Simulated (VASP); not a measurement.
# Band-edge properties of C, part 5 of 5

Aim: the gap of C, the masses at its band edges and their response to strain. The start is a cell from a database of measured crystal structures.

VASP 6.6.1, plane waves and PAW; the level of theory is named at each step.

So far. Step 10 (Bands of the strained cell, strain hydrostatic 0.5 %): The path shows an indirect gap of 4.10 eV (valence top at Γ, conduction bottom between Γ and X). The least direct gap is 5.55 eV. Step 12 (Bands of the strained cell, strain along x -0.5 %): The run ends at a pressure of 4.71 GPa.

## Step 13: Strained cell, atoms relaxed, strain along x 0.5 %

Level of this step: PBE; plane waves and PAW (C) (VASP).

Contents of INCAR:

```
SYSTEM = C
PREC = Accurate
ENCUT = 520
EDIFF = 1E-06
NELM = 100
ISMEAR = 0
SIGMA = 0.02
LREAL = .FALSE.
ALGO = Normal
GGA = PE
NBANDS = 10
LORBIT = 11
LWAVE = .FALSE.
LCHARG = .FALSE.
KPAR = 4
IBRION = 2
NSW = 30
ISIF = 2
EDIFFG = -0.003
```

Contents of POSCAR:

```
C
1.0
    0.0000000000      1.7833700000      1.7833700000
    1.7922868500      0.0000000000      1.7833700000
    1.7922868500      1.7833700000      0.0000000000
C
2
Direct
    0.5000000000      0.5000000000      0.5000000000
    0.7500000000      0.7500000000      0.7500000000
```

Contents of KPOINTS:

```
Automatic mesh
0
Gamma
14 14 14
0 0 0
```

PAW data sets: C (PBE family, release 64).

Launch:

```
$ mpirun -np 4 vasp_std
```

What it wrote:

```text
[... set-up lines as in an earlier step ...]
 entering main loop
       N       E                     dE             d eps       ncg     rms          rms(c)
DAV:   1     0.306745256849E+00    0.30675E+00   -0.47923E+03  5194   0.761E+02
DAV:   2    -0.184830343690E+02   -0.18790E+02   -0.18090E+02  6648   0.127E+02
DAV:   3    -0.188138109522E+02   -0.33078E+00   -0.32999E+00  5720   0.134E+01
DAV:   4    -0.188144429555E+02   -0.63200E-03   -0.63198E-03  5292   0.693E-01
[...]
DAV:   9    -0.181852520261E+02   -0.35362E-04   -0.65705E-05  5960   0.691E-02    0.237E-02
DAV:  10    -0.181852719908E+02   -0.19965E-04   -0.15773E-05  5120   0.381E-02    0.505E-03
DAV:  11    -0.181852720316E+02   -0.40799E-07   -0.19796E-07  4208   0.443E-03
   1 F= -.18185272E+02 E0= -.18185272E+02  d E =-.181853E+02
[...]
reached required accuracy - stopping structural energy minimisation
```

Run time: 10 s. Hardware: 4 MPI ranks of AMD EPYC 7R43, shared host; peak memory 0.4 GiB; 38 s of CPU time.

From OUTCAR (step 13):

```text
  Total       -0.2011941      0.1288709      0.1288709      0.0000000      0.0000000      0.0000000
  in kB      -28.2751824     18.1111069     18.1111069      0.0000000      0.0000000      0.0000000
  external PRESSURE =       2.6490105 kB  Pullay stress =       0.0000000 kB

 POSITION                                       TOTAL-FORCE (eV/Angst)
 -----------------------------------------------------------------------------------
      1.79229      1.78337      1.78337         0.000000      0.000000      0.000000
      2.68843      2.67505      2.67505        -0.000000     -0.000000     -0.000000
 -----------------------------------------------------------------------------------
    total drift:                                0.000000     -0.000000      0.000000

  FREE ENERGIE OF THE ION-ELECTRON SYSTEM (eV)
  ---------------------------------------------------
  free  energy   TOTEN  =       -18.1852720316 eV

  energy  without entropy=      -18.1852720316  energy(sigma->0) =      -18.18527203

[... 2 parts as in an earlier step ...]

[... 2 further parts left out ...]
[key lines of the parts left out:]
E-fermi :   9.8663
```

The forces vanish from the start, and no atom moves.

## Step 14: Bands of the strained cell, strain along x 0.5 %

INCAR, as its differences from that of step 13:

```diff
@@ -10,3 +10,3 @@
 GGA = PE
-NBANDS = 10
+NBANDS = 16
 LORBIT = 11
@@ -15,5 +15,2 @@
 KPAR = 4
-IBRION = 2
-NSW = 30
 ISIF = 2
-EDIFFG = -0.003
```

POSCAR is that of step 13.

KPOINTS is that of step 13.

Contents of KPOINTS_OPT:

```
Line mode
16
Line-mode
Reciprocal
  0.00000000   0.00000000   0.00000000 GAMMA
  0.50000000   0.00000000   0.50000000 X

  0.50000000   0.00000000   0.50000000 X
  0.25248137  -0.24751863   0.50000000 Y

  0.25248137  -0.24751863   0.50000000 Y
  0.00000000  -0.37375931   0.37375931 S

  0.00000000  -0.37375931   0.37375931 S
  0.00000000   0.00000000   0.00000000 GAMMA

  0.00000000   0.00000000   0.00000000 GAMMA
  0.00000000   0.50000000   0.50000000 Z

  0.00000000   0.50000000   0.50000000 Z
  0.00000000   0.37375931   0.62624069 S1

  0.00000000   0.37375931   0.62624069 S1
  0.00000000   0.00000000   0.50000000 N

  0.00000000   0.00000000   0.50000000 N
  0.50000000   0.25000000   0.75000000 P

  0.50000000   0.25000000   0.75000000 P
  0.25248137   0.50000000   0.75248137 Y1

  0.25248137   0.50000000   0.75248137 Y1
  0.00000000   0.50000000   0.50000000 Z

  0.50000000   0.00000000   0.50000000 X
  0.50000000   0.25000000   0.75000000 P
```

Launch:

```
$ mpirun -np 4 vasp_std
```

What it wrote:

```text
[... set-up lines as in an earlier step ...]
 entering main loop
       N       E                     dE             d eps       ncg     rms          rms(c)
DAV:   1     0.375913847676E+01    0.37591E+01   -0.43727E+03  8096   0.477E+02
DAV:   2    -0.184939643922E+02   -0.22253E+02   -0.21522E+02 10456   0.112E+02
DAV:   3    -0.188142091139E+02   -0.32024E+00   -0.32012E+00  8856   0.101E+01
DAV:   4    -0.188144435024E+02   -0.23439E-03   -0.23439E-03 10472   0.349E-01
[...]
DAV:   9    -0.181852467605E+02   -0.16158E-04   -0.30537E-05 10504   0.338E-02    0.236E-02
DAV:  10    -0.181852721391E+02   -0.25379E-04   -0.16911E-05  8992   0.259E-02    0.408E-03
DAV:  11    -0.181852719849E+02    0.15424E-06   -0.13493E-07  7584   0.248E-03
   1 F= -.18185272E+02 E0= -.18185272E+02  d E =-.202361E-63
 Start KPOINTS_OPT (optional k-point list driver)
k-point batch [1-176\176]
       N       E                     dE             ncg
DAV:   1     0.494993663070E+04   -0.65892E+05     5792
DAV:   2     0.963083058260E+03   -0.39869E+04     7456
DAV:   3     0.906155472373E+03   -0.56928E+02     6800
DAV:   4     0.906117189254E+03   -0.38283E-01     7360
DAV:   5     0.906117160922E+03   -0.28332E-04     6960
DAV:   6     0.906117160894E+03   -0.27952E-07     5800
```

Wall time 23 s (4 MPI ranks); peak memory 0.51 GiB.

OUTCAR, selected parts (step 14):

```text
  Total       -0.2008001      0.1292680      0.1292680      0.0000000      0.0000000      0.0000000
  in kB      -28.2198138     18.1669125     18.1669125      0.0000000      0.0000000      0.0000000
  external PRESSURE =       2.7046704 kB  Pullay stress =       0.0000000 kB

 POSITION                                       TOTAL-FORCE (eV/Angst)
 -----------------------------------------------------------------------------------
      1.79229      1.78337      1.78337         0.000000     -0.000000     -0.000000
      2.68843      2.67505      2.67505        -0.000000      0.000000      0.000000
 -----------------------------------------------------------------------------------
    total drift:                                0.000000     -0.000000      0.000000

  FREE ENERGIE OF THE ION-ELECTRON SYSTEM (eV)
  ---------------------------------------------------
  free  energy   TOTEN  =       -18.1852719849 eV

  energy  without entropy=      -18.1852719849  energy(sigma->0) =      -18.18527198

[... 2 parts as in an earlier step ...]

[... 1 further part left out ...]
[key lines of the parts left out:]
E-fermi :   9.9153
```

Within 0.02 Å the cell has space group Fd-3m; at a tight tolerance a small distortion makes it I4_1/amd.

## Step 15: Deformation of the gap

This step: gap under strain, PBE; plane waves and PAW (VASP 6.6.1).

The slopes are differences of the gaps above.

No new run; the numbers come from the runs before.

Linear strain along the axis, or along all three; slopes differ where strain splits an edge or moves it to another point. Gap under strain:

```csv
strain,gap at -0.5 % (eV),gap unstrained (eV),gap at +0.5 % (eV),slope under compression (eV per unit strain),slope under tension (eV per unit strain)
hydrostatic,4.162,4.129,4.096,-6.66,-6.54
along x,4.01,4.129,4.053,23.76,-15.02
```

## Step 16: Orbitals for bands with HSE06

This step: PBE; plane waves and PAW (C) (VASP 6.6.1).

The hybrid starts from PBE orbitals, which saves many expensive cycles.

Contents of INCAR:

```
SYSTEM = C
PREC = Accurate
ENCUT = 520
EDIFF = 1E-05
NELM = 100
ISMEAR = 0
SIGMA = 0.02
LREAL = .FALSE.
ALGO = Normal
GGA = PE
NBANDS = 10
LORBIT = 11
LWAVE = .TRUE.
LCHARG = .FALSE.
KPAR = 4
```

Contents of POSCAR:

```
C
1.0
    0.0000000000      1.7833700000      1.7833700000
    1.7833700000      0.0000000000      1.7833700000
    1.7833700000      1.7833700000      0.0000000000
C
2
Direct
    0.5000000000      0.5000000000      0.5000000000
    0.7500000000      0.7500000000      0.7500000000
```

Contents of KPOINTS:

```
Automatic mesh
0
Gamma
8 8 8
0 0 0
```

Launch:

```
$ mpirun -np 4 vasp_std
```

What it wrote:

```text
[... set-up lines as in an earlier step ...]
 entering main loop
       N       E                     dE             d eps       ncg     rms          rms(c)
DAV:   1    -0.126434007097E+01   -0.12643E+01   -0.50554E+03   612   0.778E+02
DAV:   2    -0.184914886932E+02   -0.17227E+02   -0.16819E+02   784   0.124E+02
DAV:   3    -0.188229308305E+02   -0.33144E+00   -0.33104E+00   684   0.134E+01
DAV:   4    -0.188235654311E+02   -0.63460E-03   -0.63457E-03   632   0.701E-01
DAV:   5    -0.188235663389E+02   -0.90775E-06   -0.90771E-06   662   0.254E-02    0.556E+00
DAV:   6    -0.183440535005E+02    0.47951E+00   -0.26713E-01   596   0.388E+00    0.332E+00
DAV:   7    -0.181826447772E+02    0.16141E+00   -0.32260E-01   630   0.432E+00    0.759E-01
DAV:   8    -0.181843868444E+02   -0.17421E-02   -0.76988E-03   592   0.706E-01    0.437E-02
DAV:   9    -0.181844232499E+02   -0.36405E-04   -0.68060E-05   704   0.704E-02    0.239E-02
DAV:  10    -0.181844429435E+02   -0.19694E-04   -0.15616E-05   594   0.380E-02    0.521E-03
DAV:  11    -0.181844429925E+02   -0.48954E-07   -0.19856E-07   292   0.446E-03
   1 F= -.18184443E+02 E0= -.18184443E+02  d E =-.168243E-16
 writing wavefunctions
```

It took 3.2 s on 4 MPI ranks; peak memory 0.35 GiB.

From OUTCAR (step 16):

```text
   k-points           NKPTS =     29   k-points in BZ     NKDIM =     29   number of bands    NBANDS=     10

   NELECT =       8.0000    total number of electrons

 E-fermi :   9.8382

 k-point     1 :       0.0000    0.0000    0.0000
  band No.  band energies     occupation
      1     -11.7470      2.00000
      2       9.7305      2.00000
      3       9.7305      2.00000
      4       9.7305      2.00000
      5      15.3203      0.00000
      6      15.3203      0.00000
      7      15.3203      0.00000
      8      23.0624      0.00000
      9      29.0241      0.00000
    ...

  Total        0.1741079      0.1741079      0.1741079      0.0000000      0.0000000      0.0000000
  in kB       24.5909125     24.5909125     24.5909125      0.0000000      0.0000000      0.0000000
  external PRESSURE =      24.5909125 kB  Pullay stress =       0.0000000 kB

  FREE ENERGIE OF THE ION-ELECTRON SYSTEM (eV)
  ---------------------------------------------------
  free  energy   TOTEN  =       -18.1844429925 eV

  energy  without entropy=      -18.1844429925  energy(sigma->0) =      -18.18444299

[... 8 parts as in an earlier step ...]

[... 9 further parts left out ...]
```

A gap read on the k-mesh alone can miss the band edges.

This step gave:

| Property | Result |
| --- | --- |
| bands | 10 |
| irreducible k-points | 29 |
| symmetry operations | 48 |
| free energy (TOTEN) | -18.18 eV |
| Fermi energy | 9.838 eV |
| pressure | 2.459 GPa |
| conduction bottom at k | 0.375, 0.375, 0 |
| gap on the k-mesh | 4.132 eV |
| least direct gap on the k-mesh | 5.590 eV |

At this level the gap is 4.13 eV on the k-mesh of the self-consistent run, which can miss the band edges.

## Step 17: Bands with HSE06

This step: HSE06; plane waves and PAW (C) (VASP 6.6.1).

A quarter of screened exact exchange corrects much of the semilocal gap error; its cost forces a coarser mesh.

Contents of INCAR:

```
SYSTEM = C
PREC = Accurate
ENCUT = 520
EDIFF = 1E-06
NELM = 100
ISMEAR = 0
SIGMA = 0.02
LREAL = .FALSE.
ALGO = Normal
LHFCALC = .TRUE.
AEXX = 0.25
GGA = PE
HFSCREEN = 0.2
LASPH = .TRUE.
NBANDS = 10
PRECFOCK = Fast
LORBIT = 11
LWAVE = .FALSE.
LCHARG = .FALSE.
KPAR = 4
ISIF = 2
```

POSCAR is that of step 16.

KPOINTS is that of step 16.

Contents of KPOINTS_OPT:

```
Line mode
8
Line-mode
Reciprocal
  0.00000000   0.00000000   0.00000000 GAMMA
  0.50000000   0.00000000   0.50000000 X

  0.50000000   0.00000000   0.50000000 X
  0.50000000   0.25000000   0.75000000 W

  0.50000000   0.25000000   0.75000000 W
  0.37500000   0.37500000   0.75000000 K

  0.37500000   0.37500000   0.75000000 K
  0.00000000   0.00000000   0.00000000 GAMMA

  0.00000000   0.00000000   0.00000000 GAMMA
  0.50000000   0.50000000   0.50000000 L

  0.50000000   0.50000000   0.50000000 L
  0.62500000   0.25000000   0.62500000 U

  0.62500000   0.25000000   0.62500000 U
  0.50000000   0.25000000   0.75000000 W

  0.50000000   0.25000000   0.75000000 W
  0.50000000   0.50000000   0.50000000 L

  0.50000000   0.50000000   0.50000000 L
  0.37500000   0.37500000   0.75000000 K

  0.62500000   0.25000000   0.62500000 U
  0.50000000   0.00000000   0.50000000 X
```

The run starts from files that an earlier step left in the folder.

Launch:

```
$ mpirun -np 4 vasp_std
```

What it wrote:

```text
[banner, memory and clock lines left out]
running    4 mpi-ranks, on    1 nodes
 distrk:  each k-point on    1 cores,    4 groups
 distr:  one band on    1 cores,    1 groups

 POSCAR found type information on POSCAR C
 POSCAR found :  1 types and       2 ions
 LDA part: xc-table for (Slater+PW92), standard interpolation
 found WAVECAR, reading the header
 POSCAR, INCAR and KPOINTS ok, starting setup
 FFT: planning ... GRIDC
 FFT: planning ... GRID_SOFT
 FFT: planning ... GRID
 reading WAVECAR
 the WAVECAR file was read successfully
 initial charge from wavefunction
 entering main loop
       N       E                     dE             d eps       ncg     rms          rms(c)
DAV:   1    -0.210879903159E+02   -0.21088E+02   -0.28560E-01   600   0.416E+00    0.717E-01
DAV:   2    -0.210883274069E+02   -0.33709E-03   -0.14166E-03   622   0.319E-01    0.448E-01
DAV:   3    -0.210877603714E+02    0.56704E-03   -0.36749E-04   610   0.158E-01    0.242E-01
DAV:   4    -0.210876069427E+02    0.15343E-03   -0.11279E-04   590   0.911E-02    0.129E-01
DAV:   5    -0.210875653473E+02    0.41595E-04   -0.26832E-05   604   0.449E-02    0.696E-02
DAV:   6    -0.210875533448E+02    0.12002E-04   -0.64262E-06   602   0.225E-02    0.376E-02
DAV:   7    -0.210875497990E+02    0.35458E-05   -0.16019E-06   558   0.115E-02    0.203E-02
DAV:   8    -0.210875488172E+02    0.98182E-06   -0.36408E-07   290   0.571E-03
   1 F= -.21087549E+02 E0= -.21087549E+02  d E =-.451937E-30
 Start KPOINTS_OPT (optional k-point list driver)
k-point batch [1-29\80]
       N       E                     dE             ncg
DAV:   1     0.398724708755E+03   -0.11006E+05      596
DAV:   2    -0.202504385657E+03   -0.60123E+03      700
DAV:   3    -0.221602921472E+03   -0.19099E+02      670
DAV:   4    -0.221752973094E+03   -0.15005E+00      670
DAV:   5    -0.221753276392E+03   -0.30330E-03      652
DAV:   6    -0.221753276841E+03   -0.44884E-06      636
[...]
k-point batch [59-80\80]
       N       E                     dE             ncg
DAV:   1     0.328677213573E+04   -0.89618E+04      472
DAV:   2     0.279538990436E+04   -0.49138E+03      520
DAV:   3     0.278119503933E+04   -0.14195E+02      552
DAV:   4     0.278109503248E+04   -0.10001E+00      550
DAV:   5     0.278109488122E+04   -0.15126E-03      538
DAV:   6     0.278109488104E+04   -0.18710E-06      526
```

The job ended after 7.3 min (4 MPI ranks; peak memory 0.86 GiB; 29 min of CPU time).

OUTCAR, selected parts (step 17):

```text
   k-points           NKPTS =     29   k-points in BZ     NKDIM =    512   number of bands    NBANDS=     10

   NELECT =       8.0000    total number of electrons

  exchange ACFDT corr.  =         0.00000000  see jH, gK, PRB 81, 115126

 E-fermi :   9.2570

 k-point     1 :       0.0000    0.0000    0.0000
  band No.  band energies     occupation
      1     -14.4407      2.00000
      2       9.1018      2.00000
      3       9.1018      2.00000
      4       9.1018      2.00000
      5      16.0938      0.00000
      6      16.0938      0.00000
      7      16.0938      0.00000
      8      24.3872      0.00000
      9      29.9682      0.00000
    ...

  Total       -0.5206114     -0.5206114     -0.5206114     -0.0000000      0.0000000      0.0000000
  in kB      -73.5309020    -73.5309020    -73.5309020     -0.0000000      0.0000000      0.0000000
  external PRESSURE =     -73.5309020 kB  Pullay stress =       0.0000000 kB

 POSITION                                       TOTAL-FORCE (eV/Angst)
 -----------------------------------------------------------------------------------
      1.78337      1.78337      1.78337         0.000000      0.000000      0.000000
      2.67505      2.67505      2.67505        -0.000000     -0.000000     -0.000000
 -----------------------------------------------------------------------------------
    total drift:                               -0.000000     -0.000000     -0.000000

  FREE ENERGIE OF THE ION-ELECTRON SYSTEM (eV)
  ---------------------------------------------------
  free  energy   TOTEN  =       -21.0875488172 eV

  energy  without entropy=      -21.0875488172  energy(sigma->0) =      -21.08754882

[... 8 parts as in an earlier step ...]

[... 8 further parts left out ...]
```

The PAW data sets were made with PBE, which is usual practice but a small mismatch for other functionals.

Numbers from this step:

| Item | Value |
| --- | --- |
| SCF cycles | 8 |
| free energy (TOTEN) | -21.09 eV |
| Fermi energy | 9.257 eV |
| pressure | -7.353 GPa |
| least gap on mesh and path | 5.300 eV |
| least direct gap on mesh and path | 6.992 eV |

Electronic bands along the path, in eV, zero at the valence-band top; v1 is the highest filled band, c1 the lowest empty one:

```
    point      v3      v2     v1     c1     c2     c3
        Γ    0.00    0.00   0.00   6.99   6.99   6.99
        X  -14.08   -6.87  -6.87   5.93   5.93  19.24
        W  -13.24   -9.04  -9.04  12.18  12.18  14.27
        K  -12.94  -10.12  -5.86   6.91  12.40  16.57
        Γ    0.00    0.00   0.00   6.99   6.99   6.99
        L  -14.62   -3.07  -3.07  10.04  10.04  10.36
        U  -12.94  -10.12  -5.86   6.91  12.40  16.57
        W  -13.24   -9.04  -9.04  12.18  12.18  14.27
        L  -14.62   -3.07  -3.07  10.04  10.04  10.36
        K  -12.94  -10.12  -5.86   6.91  12.40  16.57
jump to U  -12.94  -10.12  -5.86   6.91  12.40  16.57
        X  -14.08   -6.87  -6.87   5.93   5.93  19.24
```

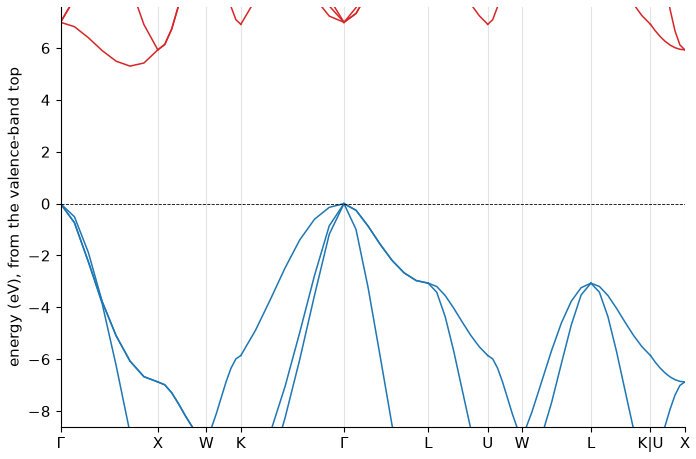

Electronic bands along the path; lines of filled and empty bands in two colours.

At this level the gap is 5.30 eV.

## Step 18: Outcome

| Property | Result |
| --- | --- |
| gap, PBE | 4.13 eV |
| gap, HSE06 without spin-orbit coupling | 5.30 eV |
| electron masses, over edge bands and x, y, z | 0.29 to 1.6 electron masses |
| hole masses, over edge bands and x, y, z | 0.29 to 0.51 electron masses |
| mean electronic dielectric constant | 5.82 |

What this shows: In this Fd-3m structure, which need not be the stable phase, the PBE gap is 4.13 eV and indirect; the smallest direct gap is 5.59 eV. HSE06, on a coarser mesh, gives 5.30 eV, 1.17 eV more. The two step lengths give masses within 18 % of each other; the spread may come from bands that bend away from a parabola or from noise in the tiny energy differences of the short step. The valence top is degenerate by symmetry; spin-orbit coupling, left out here, would split off part of it and change the hole masses, little for light elements. The strain series leaves spin-orbit coupling out, which changes how the degenerate top splits under uniaxial strain, so those slopes would differ with it. Stretching all axes by 0.5 % moves the gap by -33 meV. Where a small direct gap sets a mass, a semilocal functional that makes the gap too small makes the mass too light; phonons, excitons and temperature are left out.

[Lines on the potential files, build, host, timing and source positions are cut from VASP's logs without a mark.]

[Logs are printed without paths, hosts, clocks, repeated set-up lines and the standing remarks that a program may print on its own settings, such as how far it seeks lower states.]

[Hosts, paths, dates, database ids (printed as entryN), source tags and the programs' standing remarks are cut or masked in the printed files.]

[In band tables of VASP the shares of atoms and orbitals are scaled to a sum of 1 inside the atoms' spheres.]
